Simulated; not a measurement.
# BH4 (doublet): the correlation ladder at distance B1–H4 along a hydrogen transfer = 1.481 Å, cc-pVDZ, part 2 of 2

Gaussian basis; cc-pVDZ, core rule «outside noble gas», up to 1 orbitals frozen. Earlier steps stand in the parts before.

### Step 12. CASSCF and NEVPT2, 3 electrons in 3 orbitals

Input file in.yaml:

```yaml
crystal:
  periodic: [false, false, false]
  atoms:
    - {symbol: B, position_ang: [-0.170689, 0.000000, 0.000000]}
    - {symbol: H, position_ang: [-0.767422, 1.033571, 0.000000]}
    - {symbol: H, position_ang: [-0.767422, -1.033571, 0.000000]}
    - {symbol: H, position_ang: [1.310311, 0.000000, 0.000000]}
    - {symbol: H, position_ang: [2.055311, 0.000000, 0.000000]}
basis:
  gaussian: {orbitals: cc-pVDZ}
magnetization: {spin_polarized: false, initial_magnetization: 1}
correlation: {method: sc_nevpt2, electrons: outside_noble_gas, active_space: {window: {electrons: 3, orbitals: 3}}}
```

Launch:

```console
$ dft run in.yaml --threads 1 --pin off --events-out ev --progress --plain --max-ram 2816MiB --backend cpu
```

Standard output, cut to the lines that bear on the results:

```text
Functional definition: HF
  name "HF"
  cite "Fock, Z. Phys. 61, 126 (1930) doi:10.1007/BF01340294"
  parent pbe
[...]
301 factors; integrals over basis functions are off by at most 9.9e-4 eV
[...]
mean field -730.22758823 eV, -26.8353689012 hartree, gradient 1.3e-6 eV, S^2 0.750000; 6 other end points of the search recorded, 0 dependent functions left out
reference -730.22758823 eV, -26.8353689012 hartree; 5, 4 occupied and 29, 30 virtual orbitals, 301 factors
state -730.76257537 eV, -26.8550293162 hartree
state -730.76257537 eV, -26.8550293162 hartree; corrected -733.17801618 eV, -26.9437951287 hartree
state -730.58861268 eV, -26.8486363054 hartree
state -730.58861268 eV, -26.8486363054 hartree; corrected -733.15590148 eV, -26.9429824285 hartree
state -730.76257537 eV, -26.8550293162 hartree; corrected -733.17801618 eV, -26.9437951287 hartree
Total energy: -733.17801618 eV, -26.9437951287 hartree
```

Wall time 0.42 s (1 thread of AMD EPYC 7R13, shared host).

From the report: 9 determinants; active occupations 1.98, 1.00, 0.02.

### Step 13. CASSCF and MRCISD+Q, 7 electrons in 8 orbitals

Changes to in.yaml since step 12:

```diff
@@ -11,2 +11,2 @@
 magnetization: {spin_polarized: false, initial_magnetization: 1}
-correlation: {method: sc_nevpt2, electrons: outside_noble_gas, active_space: {window: {electrons: 3, orbitals: 3}}}
+correlation: {method: fic_mrcisd_q, electrons: outside_noble_gas, active_space: {window: {electrons: 7, orbitals: 8}, shells: [{species: B, l: s, shell: 2}, {species: B, l: p, shell: 2}, {species: H, l: s, shell: 1}]}}
```

Launched as before.

Standard output, cut to the lines that bear on the results:

```text
Functional definition: HF
  name "HF"
  cite "Fock, Z. Phys. 61, 126 (1930) doi:10.1007/BF01340294"
  parent pbe
[...]
593 factors; integrals over basis functions are off by at most 2.1e-7 eV
[...]
mean field -730.22758800 eV, -26.8353688929 hartree, gradient 1.3e-6 eV, S^2 0.750000; 6 other end points of the search recorded, 0 dependent functions left out
reference -730.22758800 eV, -26.8353688929 hartree; 5, 4 occupied and 29, 30 virtual orbitals, 593 factors
state -731.73544717 eV, -26.8907816955 hartree
contracted CI cycle   1: correlation 0.00000000 eV, 0.0000000000 hartree, residual 1.21e1 eV
contracted CI cycle   2: correlation -2.06577271 eV, -0.0759157467 hartree, residual 2.61e0 eV
contracted CI cycle   3: correlation -2.15872561 eV, -0.0793317029 hartree, residual 5.36e-1 eV
contracted CI cycle   4: correlation -2.16279511 eV, -0.0794812544 hartree, residual 1.20e-1 eV
contracted CI cycle   5: correlation -2.16298983 eV, -0.0794884100 hartree, residual 2.72e-2 eV
contracted CI cycle   6: correlation -2.16299944 eV, -0.0794887633 hartree, residual 5.99e-3 eV
contracted CI cycle   7: correlation -2.16299989 eV, -0.0794887797 hartree, residual 1.33e-3 eV
contracted CI cycle   8: correlation -2.16299991 eV, -0.0794887806 hartree, residual 3.25e-4 eV
state -731.73544717 eV, -26.8907816955 hartree; corrected -733.98126753 eV, -26.9733140713 hartree
Total energy: -733.98126753 eV, -26.9733140713 hartree
Checks for a lower state left out: starts, orbital_swaps
```

Run time: 3.1 s. Hardware: 1 thread of AMD EPYC 7R13, shared host; peak memory 0.25 GiB.

From the report: 990 determinants; active occupations 1.98, 1.98, 1.98, 1.00, 0.02, 0.02, 0.02, 0.01.

### Step 14. CASSCF and NEVPT2, 7 electrons in 8 orbitals

Changes to in.yaml since step 13:

```diff
@@ -11,2 +11,2 @@
 magnetization: {spin_polarized: false, initial_magnetization: 1}
-correlation: {method: fic_mrcisd_q, electrons: outside_noble_gas, active_space: {window: {electrons: 7, orbitals: 8}, shells: [{species: B, l: s, shell: 2}, {species: B, l: p, shell: 2}, {species: H, l: s, shell: 1}]}}
+correlation: {method: sc_nevpt2, electrons: outside_noble_gas, active_space: {window: {electrons: 7, orbitals: 8}, shells: [{species: B, l: s, shell: 2}, {species: B, l: p, shell: 2}, {species: H, l: s, shell: 1}]}}
```

Same command.

Standard output:

```text
Functional definition: HF
  name "HF"
  cite "Fock, Z. Phys. 61, 126 (1930) doi:10.1007/BF01340294"
  parent pbe
  exchange = exact_x
  correlation = 0
593 factors; integrals over basis functions are off by at most 2.1e-7 eV
mean field evaluation 1: about -729.5774 eV, gradient 9.5e0 eV
mean field evaluation 2: about -729.5771 eV, gradient 9.5e0 eV
mean field evaluation 4: about -730.2248 eV, gradient 4.8e-1 eV
mean field evaluation 8: about -730.2276 eV, gradient 2.2e-4 eV
mean field evaluation 16: about -729.6111 eV, gradient 2.7e-6 eV
mean field evaluation 32: about -729.6111 eV, gradient 2.7e-6 eV
mean field -730.22758800 eV, -26.8353688929 hartree, gradient 1.3e-6 eV, S^2 0.750000; 6 other end points of the search recorded, 0 dependent functions left out
reference -730.22758800 eV, -26.8353688929 hartree; 5, 4 occupied and 29, 30 virtual orbitals, 593 factors
state -731.73544717 eV, -26.8907816955 hartree
state -731.73544717 eV, -26.8907816955 hartree; corrected -733.34760250 eV, -26.9500273110 hartree
Total energy: -733.34760250 eV, -26.9500273110 hartree
Checks for a lower state left out: starts, orbital_swaps
```

Wall time 1.9 s (1 thread of AMD EPYC 7R13, shared host).

From the report: 990 determinants; active occupations 1.98, 1.98, 1.98, 1.00, 0.02, 0.02, 0.02, 0.01.

### Step 15. Full CI

Changes to in.yaml since step 14:

```diff
@@ -11,2 +11,2 @@
 magnetization: {spin_polarized: false, initial_magnetization: 1}
-correlation: {method: sc_nevpt2, electrons: outside_noble_gas, active_space: {window: {electrons: 7, orbitals: 8}, shells: [{species: B, l: s, shell: 2}, {species: B, l: p, shell: 2}, {species: H, l: s, shell: 1}]}}
+correlation: {method: fci, electrons: outside_noble_gas}
```

Launch:

```console
$ dft run in.yaml --threads 2 --pin off --events-out ev --progress --plain --max-ram 16896MiB --backend cuda --devices 0, --max-vram 18GiB
```

Standard output, cut to the lines that bear on the results:

```text
Functional definition: HF
  name "HF"
  cite "Fock, Z. Phys. 61, 126 (1930) doi:10.1007/BF01340294"
  parent pbe
[...]
593 factors; integrals over basis functions are off by at most 2.1e-7 eV
[...]
mean field -730.22758800 eV, -26.8353688929 hartree, gradient 1.3e-6 eV, S^2 0.750000; 6 other end points of the search recorded, 0 dependent functions left out
[...]
determinant -730.22758800 eV, -26.8353688929 hartree, with singles and doubles -733.91656103 eV, -26.9709361512 hartree
determinant -729.61111379 eV, -26.8127138835 hartree, with singles and doubles -733.40034984 eV, -26.9519657402 hartree
determinant -730.22758800 eV, -26.8353688929 hartree, with singles and doubles -733.91662637 eV, -26.9709385526 hartree
determinant -729.61111379 eV, -26.8127138835 hartree, with singles and doubles -733.40053719 eV, -26.9519726248 hartree
1 core orbitals not correlated: weight in the atoms' cores, before any rotation towards them, 1.000 or more for the frozen orbitals, at most 0.000 for the correlated occupied ones
reference -730.22758800 eV, -26.8353688929 hartree; 4, 3 occupied and 29, 30 virtual orbitals, 593 factors
state -733.98624223 eV, -26.9734968881 hartree
Total energy: -733.98624223 eV, -26.9734968881 hartree
```

It took 8 s on 1 × H100 (card shared with other runs) with 2 threads of AMD EPYC 7R13, shared host; peak host memory 0.92 GiB.

From the report: 55,991,320 determinants, symmetry A1.

### Step 16. Natural occupations

Natural occupations of the FCI state about the gap (report; correlated orbitals 1 to 10): 1.961, 1.957, 1.956, 0.989, 0.021, 0.019, 0.019, 0.018, 0.009, 0.009. The count of effectively unpaired electrons, Σ n²(2 − n)², is 1.03; a single determinant of this spin has 1.

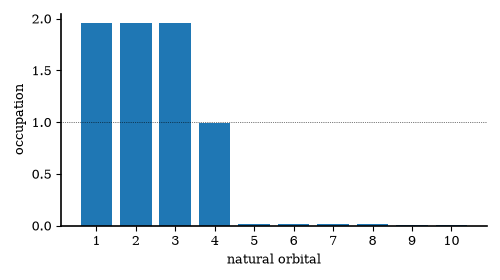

Natural occupations of the FCI state.

### Step 17. All levels against the top one

The yardstick is full CI for this spin, exact in this basis with these frozen cores. Rows without a time come out of other runs: HF, MP2 and CCSD of CCSD(T), CCSDT of CCSDT(Q), CASSCF and MRCISD of the multireference runs.

Differences are taken before rounding.

```
          method  energy from the lowest RHF (kcal/mol)  from FCI (kcal/mol)        time
             RHF                                   0.00               +86.68            
             UHF                                  -3.75               +82.93            
            RMP2                                 -67.40               +19.28            
            UMP2                                 -67.21               +19.47            
            CISD                                 -81.84                +4.83      0.61 s
           RCCSD                                 -85.07                +1.61            
           UCCSD                                 -85.11                +1.57            
        RCCSD(T)                                 -86.32                +0.36       1.1 s
        UCCSD(T)                                 -86.31                +0.36       1.1 s
         BCCD(T)                                 -86.31                +0.36       1.3 s
          RCCSDT                                 -86.64                +0.04            
          UCCSDT                                 -86.64                +0.03            
       RCCSDT(Q)                                 -86.67                +0.01         5 s
       UCCSDT(Q)                                 -86.67                 0.00       4.5 s
         RCCSDTQ                                 -86.67                 0.00  10 s (GPU)
         UCCSDTQ                                 -86.68                 0.00  10 s (GPU)
     CASSCF pair                                 -12.34               +74.34            
     NEVPT2 pair                                 -68.04               +18.64      0.42 s
  CASSCF valence                                 -34.77               +51.90            
  NEVPT2 valence                                 -71.95               +14.73       1.9 s
  MRCISD valence                                 -84.65                +2.02            
MRCISD+Q valence                                 -86.56                +0.11       3.1 s
             FCI                                 -86.68                    0   8 s (GPU)
```

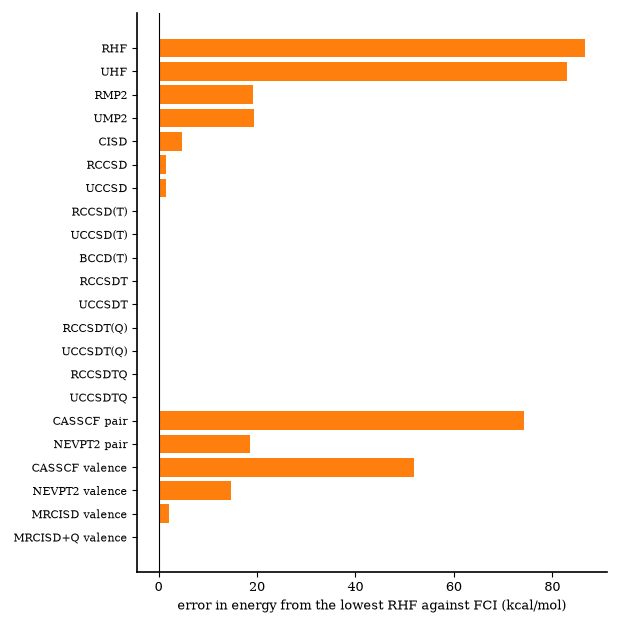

Deviations from FCI, method by method.

Some runs used a GPU and others CPU threads alone; cost is compared among the CPU runs only.

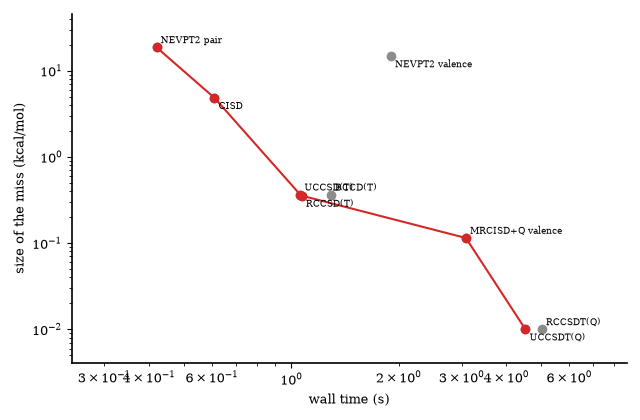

Accuracy for the time spent; red marks the levels that beat every quicker one drawn. Misses under 0.01 kcal/mol are drawn at that value. Times are from a shared host.

Not comparable, so not listed: CASSCF and MRCISD+Q, 3 electrons in 3 orbitals (they don't share determinant, frozen orbitals or solution with the rows shown, or repeat one).

### Step 18. What came out

What follows sums up all 2 parts.

| quantity | value |
| --- | --- |
| FCI below the RHF energy | -3.7587 eV |
| RMP2 from FCI | +19.28 kcal/mol |
| UMP2 from FCI | +19.47 kcal/mol |
| RCCSD from FCI | +1.61 kcal/mol |
| RCCSD(T) from FCI | +0.36 kcal/mol |
| UCCSD(T) from FCI | +0.36 kcal/mol |
| RCCSDT(Q) from FCI | +0.01 kcal/mol |
| UCCSDT(Q) from FCI | 0.00 kcal/mol |
| NEVPT2 pair from FCI | +18.64 kcal/mol |
| NEVPT2 valence from FCI | +14.73 kcal/mol |
| MRCISD+Q valence from FCI | +0.11 kcal/mol |
| levels within 1 kcal/mol (43 meV) | RCCSD(T), UCCSD(T), BCCD(T), RCCSDT, UCCSDT, RCCSDT(Q), UCCSDT(Q), RCCSDTQ, UCCSDTQ, MRCISD+Q valence |
| T1 diagnostic | 0.019 |
| effectively unpaired electrons | 1.03 |

**Reading.** RCCSD(T) lands +0.36 kcal/mol from the yardstick (0.4 % of the correlation energy). One determinant dominates. Of the multireference levels listed MRCISD+Q valence comes nearest in total energy (+0.11 kcal/mol), which doesn't show that its space is the better one. These misses are within one basis, not against nature; the frozen cores of restricted and unrestricted runs differ, which can shift their rows.

UCCSDT(Q) reaches 0.00 kcal/mol from the reference in 4.5 s; the quickest level in the cost chart, NEVPT2 pair, takes 0.42 s and misses by 18.64 kcal/mol.
